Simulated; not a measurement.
**TlCl (Pm-3m): least direct gap against volume**

The cell of TlCl (Pm-3m) is scaled evenly and the response computed anew at each volume, on one mesh.

Cell: a, b, c = 3.834, 3.834, 3.834 Å (primitive vectors), 2 atoms.

Method: LDA, independent particles, k-mesh 6×6×6 with interpolation inside its cells, Gaussian parameter 0.1 eV.

Launch of the response step: `dft run input.yaml --threads 4 --pin off --max-ram 8192MiB --backend cpu --events-out ev --progress --plain --runs-dir out`. The series took 55 s in all, on 4 threads of Intel(R) Xeon(R) Processor @ 2.50GHz (Skylake/Cascade Lake) (shared host).

| V/V₀ | V (Å³, primitive cell) | least direct gap (eV) |
| --- | --- | --- |
| 0.94 | 52.98 | 1.7055 |
| 0.96 | 54.10 | 1.7611 |
| 0.98 | 55.23 | 1.8135 |
| 1.00 | 56.36 | 1.8631 |
| 1.02 | 57.49 | 1.9097 |
| 1.04 | 58.61 | 1.9537 |
| 1.06 | 59.74 | ? |

For small changes the quantity should be close to linear in ln V.

Working, on the rows shown:

| x = ln(V/V₀) | y = least direct gap |
| --- | --- |
| -0.0618754 | 1.7055 |
| -0.040822 | 1.7611 |
| -0.0202027 | 1.8135 |
| 0 | 1.8631 |
| 0.0198026 | 1.9097 |
| 0.0392207 | 1.9537 |

Means: x̄ = -0.010646, ȳ = 1.8344. Σ(x − x̄)(y − ȳ) = 0.01756, Σ(x − x̄)² = 0.007154. Slope = 0.01756 / 0.007154 = 2.455; intercept = ȳ − slope · x̄ = 1.8606. The line misses the rows shown by at most 0.0032 eV.

What does the fit predict for the withheld row, and how well does it do?

At x = 0.058269 the line gives y = 2.0036 eV. The run gave 1.9950 eV, so the extrapolation is off by 0.0086 eV, 3 % of the range in the table.

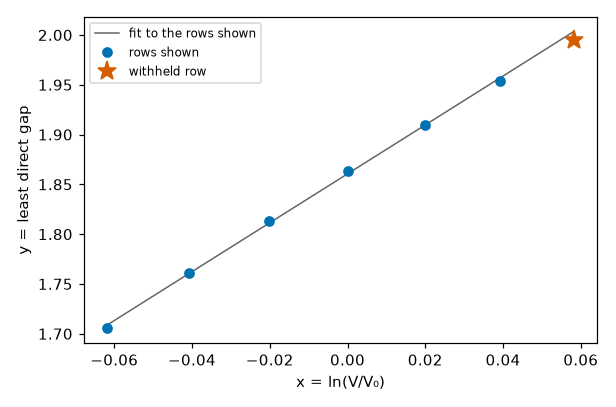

Between the rows on either side of x = 0 the slope is (1.9097 − 1.8135) / (0.019803 − (-0.020203)) = 2.405. That is a volume deformation potential of 2.4 eV: the least direct gap on this mesh narrows by 24 meV for each per cent of compression. The cell comes from an older database entry, whose edges can be off by a per cent or so. Spin-orbit coupling is left out.
